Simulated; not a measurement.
# C2H6Sn (singlet): relaxing a cheap start

Where does this start of C2H6Sn (singlet) end when it is relaxed?

Method: RKS PBE0/def2-SVP; program: unnamed code, Gaussian basis.

1 further run of the same task is left out (it didn't finish).

## Step 1: The system as given

9 atoms, charge 0, spin multiplicity 1.

Atoms are counted from 1 here; the program's logs count them from 0.

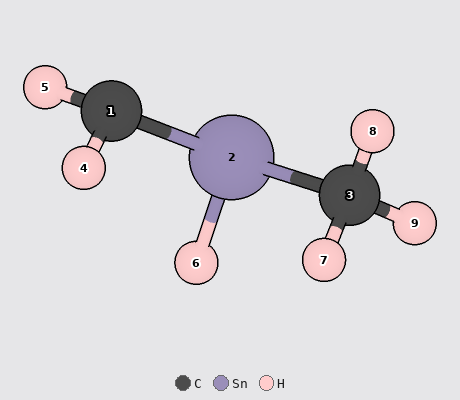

The starting geometry (carbon dark grey, tin purple, hydrogen pink); atoms are numbered from 1 in the order of the file.

The start is a generated structure. Sticks and bond lists go by distance. No spin-orbit coupling is included. Elements past krypton take def2 core potentials.

## Step 2: Relaxation

Contents of in.yaml:

```yaml
crystal:
  periodic: [false, false, false]
  atoms:
    - {symbol: C, position_ang: [-0.814600, 1.455600, -0.988100]}
    - {symbol: Sn, position_ang: [0.102500, 0.408500, 0.569900]}
    - {symbol: C, position_ang: [0.293700, -1.635100, -0.033900]}
    - {symbol: H, position_ang: [-0.248900, 1.431400, -1.940600]}
    - {symbol: H, position_ang: [-0.972700, 2.578300, -0.700000]}
    - {symbol: H, position_ang: [1.711300, 1.106600, 0.879200]}
    - {symbol: H, position_ang: [0.976400, -1.673200, -0.950800]}
    - {symbol: H, position_ang: [-0.670500, -2.057500, -0.170000]}
    - {symbol: H, position_ang: [0.831400, -2.201500, 0.814200]}
basis:
  gaussian: {orbitals: def2-SVP}
hamiltonian: {xc: pbe0}
relax: {f_tol: 0.01, max_steps: 150}
```

The run is started by

```bash
dft run in.yaml --threads 1 --pin off --events-out ev --progress --plain --max-ram 16896MiB --backend cuda --devices 0, --max-vram 18GiB
```

The log of the run (excerpt; [...] marks lines left out):

```text
Functional definition: PBE0
  name "PBE0"
  cite "Adamo & Barone, J. Chem. Phys. 110, 6158 (1999) doi:10.1063/1.478522"
  cite "Perdew, Burke & Ernzerhof, Phys. Rev. Lett. 77, 3865 (1996) doi:10.1103/PhysRevLett.77.3865"
  parent pbe
[...]
1034 factors; integrals over basis functions are off by at most 3.0e-4 eV
[...]
mean field -7994.50409596 eV, -293.7926066569 hartree, gradient 2.0e-5 eV, S^2 0.000000; 0 other end points of the search recorded, 0 dependent functions left out
[...]
reference -7994.50412416 eV, -293.7926076934 hartree; 20, 20 occupied and 64, 64 virtual orbitals, 1034 factors
relax step   1: F+E_penalty+E_count = -7994.50409596 eV  Δ(F+E_penalty+E_count) = +0.000e0 eV  max|allowed force component| = 3.107e0 eV/Å  Δτ_max = 0.0000 Å  (31 SCF iters, accepted)
[...]
relax step   7: F+E_penalty+E_count = -7996.72559303 eV  Δ(F+E_penalty+E_count) = -2.077e-2 eV  max|allowed force component| = 1.299e-1 eV/Å  Δτ_max = 0.0856 Å  (28 SCF iters, accepted)
[...]
relax step  13: F+E_penalty+E_count = -7996.73777182 eV  Δ(F+E_penalty+E_count) = -7.123e-4 eV  max|allowed force component| = 1.090e-1 eV/Å  Δτ_max = 0.0305 Å  (29 SCF iters, accepted)
[...]
relax step  19: F+E_penalty+E_count = -7996.74415693 eV  Δ(F+E_penalty+E_count) = -1.056e-3 eV  max|allowed force component| = 9.377e-3 eV/Å  Δτ_max = 0.0449 Å  (28 SCF iters, accepted)
[...]
relax step  27: F+E_penalty+E_count = -7996.74543598 eV  Δ(F+E_penalty+E_count) = -3.361e-5 eV  max|allowed force component| = 9.463e-3 eV/Å  Δτ_max = 0.0246 Å  (30 SCF iters, accepted)
1034 factors; integrals over basis functions are off by at most 8.2e-4 eV
mean field -7996.74543598 eV, -293.8749743835 hartree, gradient 1.6e-5 eV, S^2 0.000000; 1 other end points of the search recorded, 0 dependent functions left out
[...]
reference -7996.74546496 eV, -293.8749754485 hartree; 20, 20 occupied and 64, 64 virtual orbitals, 1034 factors
Total energy: -7996.74546496 eV, -293.8749754485 hartree
Atom 0 at    -0.676890     1.670482    -0.935465 Å, force     0.006776    -0.001176     0.008148 eV/Å
Atom 1 at     0.500499     0.465360     0.067253 Å, force    -0.004589     0.003308    -0.004175 eV/Å
Atom 2 at     0.440253    -1.673989    -0.069396 Å, force    -0.001884    -0.004291    -0.006044 eV/Å
Atom 3 at    -1.432770     1.282654    -1.622642 Å, force    -0.003452     0.002587    -0.001112 eV/Å
Atom 4 at    -0.603211     2.754979    -0.825043 Å, force    -0.001086    -0.003250    -0.004553 eV/Å
Atom 5 at     1.691844     1.045005     1.145831 Å, force     0.000882     0.000588     0.002614 eV/Å
Atom 6 at     1.409968    -2.054031    -0.419963 Å, force    -0.003319    -0.000081     0.001475 eV/Å
Atom 7 at    -0.344841    -1.970872    -0.778103 Å, force     0.007369     0.001074     0.009463 eV/Å
Atom 8 at     0.223748    -2.106487     0.917427 Å, force    -0.000698     0.001241    -0.005815 eV/Å
Dipole moment:     0.122581    -0.316665     0.097664 e Å
```

Wall time 48 s (1 × NVIDIA H100 80GB HBM3 with 1 thread of AMD EPYC 7R13 (Zen 3), shared host); peak host memory 4.8 GiB.

Step by step: (the energy doesn't fall at every step)

```tsv
step	energy from step 1 (eV)	largest force component (eV/Å)
1	0.0000	3.1073
2	-0.9296	1.6598
3	-1.4511	2.0449
4	-1.8254	1.7116
5	-2.0540	1.2656
6	-2.2007	0.6196
7	-2.2215	0.1299
8	-2.2228	0.0599
9	-2.2261	0.0657
10	-2.2262	0.0683
11	-2.2314	0.0627
12	-2.2330	0.0617
13	-2.2337	0.1090
14	-2.2347	0.1347
15	-2.2352	0.1690
16	-2.2217	0.3496
17	-2.2390	0.0338
18	-2.2236	0.2760
19	-2.2401	0.0094
20	-2.2401	0.0812
21	-2.2405	0.0773
22	-2.2407	0.0409
23	-2.2409	0.0250
24	-2.2411	0.0721
25	-2.2413	0.0062
26	-2.2413	0.0079
27	-2.2413	0.0095
```

The force was under the threshold of 0.01 eV/Å already at step 19, but the program went on to step 27.

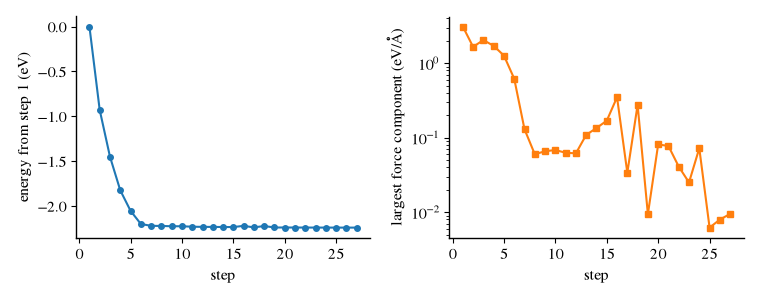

Energy and largest force along the relaxation.

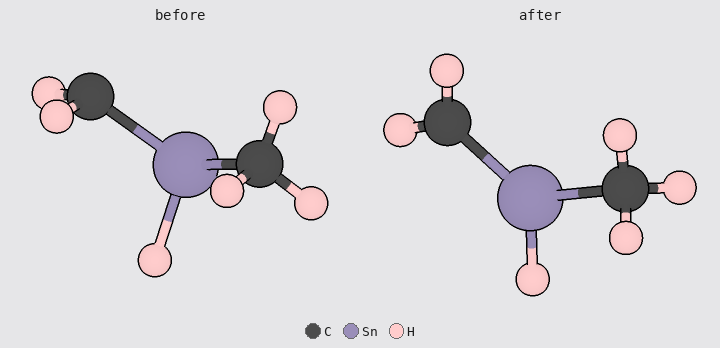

Before and after, at one scale.

Distances of close pairs at the start and the end, largest changes first:

```tsv
bond	before (Å)	after (Å)	change (Å)
C1–Sn2	2.089	1.961	-0.129
C1–H5	1.170	1.093	-0.077
Sn2–H6	1.781	1.708	-0.072
C3–H9	1.153	1.099	-0.054
C3–H7	1.144	1.099	-0.045
C3–H8	1.061	1.099	+0.037
C1–H4	1.108	1.093	-0.015
Sn2–C3	2.139	2.145	+0.005
```

Mulliken charges at the end point, from the report:

```tsv
atom	value (e)
C1	-0.37
Sn2	0.35
C3	-0.35
H4	0.08
H5	0.09
H6	-0.07
H7	0.09
H8	0.09
H9	0.09
```

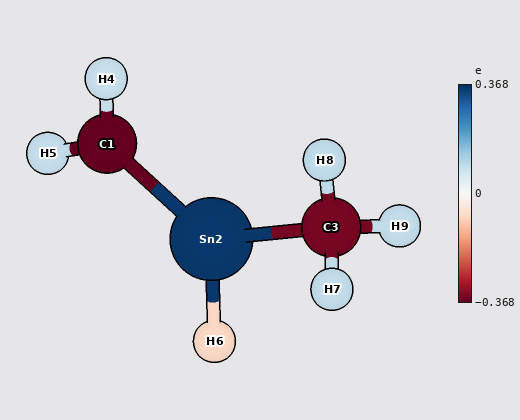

Mulliken charges at the end point, from the report, as colours on the atoms.

At the end: Bond lengths: C1–Sn2 1.961 Å, C1–H4 1.093 Å, C1–H5 1.093 Å, Sn2–C3 2.145 Å, Sn2–H6 1.708 Å, C3–H7 1.099 Å, C3–H8 1.099 Å, C3–H9 1.099 Å. Angles: Sn2–C1–H4 121.3°, Sn2–C1–H5 121.2°, H4–C1–H5 117.5°, C1–Sn2–C3 124.3°, C1–Sn2–H6 122.2°, C3–Sn2–H6 113.5°, Sn2–C3–H7 109.9°, Sn2–C3–H8 109.3°, Sn2–C3–H9 109.9°, H7–C3–H8 109.4°, H7–C3–H9 108.9°, H8–C3–H9 109.4°.

## Step 3: Summary of results

| quantity | value |
| --- | --- |
| steps | 27 |
| energy gained | 2.241 eV |
| shift from the start (rms) | 0.647 Å |
| total energy | -7996.7455 eV |
| dipole moment | 1.70 D |

**Reading.** The bonds of the start are those of the end. C1–Sn2 went from 2.089 to 1.961 Å. No vibrations were run, so this is a stationary point, not a proven minimum, and this spin need not be the ground state's.
